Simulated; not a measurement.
# The band structure of KTaO₃

KTaO₃, cubic, space group Pm3̄m (No. 221), with a = 3.988 Å. These bands were taken from a PBE calculation by the program (a plane-wave cutoff of 420 eV and 6 × 6 × 6 k-points). Dots are the computed points. Zero is the top of the valence band.

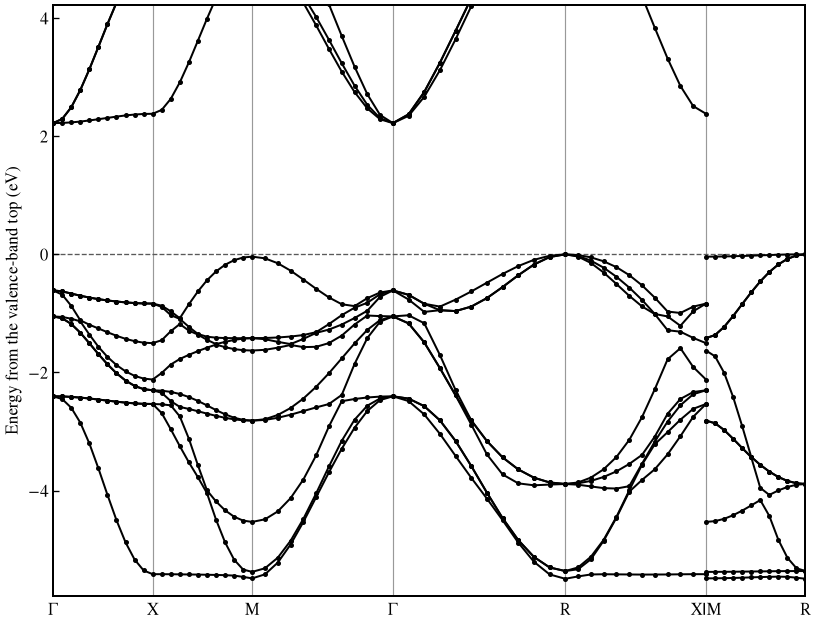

## Exercises

1. Where on the path does the valence band peak?
2. Where is the bottom of the conduction band?
3. Is the gap on this path direct, and how large is it?

## Answers

1. At R.
2. At Γ.
3. Indirect, 2.22 eV; the smallest vertical gap is 2.83 eV.

Gaps from PBE tend to fall short of measured ones, often by a third or more. Spin–orbit coupling is left out; with Ta in the crystal it would split and shift some of these bands, gaps included.

Cost of the run (SCF and bands, PBE, KTaO3, 5 atoms, k-mesh 6×6×6, cutoff 420 eV): 2.4 s of wall time on 2 threads of Arm Neoverse V2, shared host.
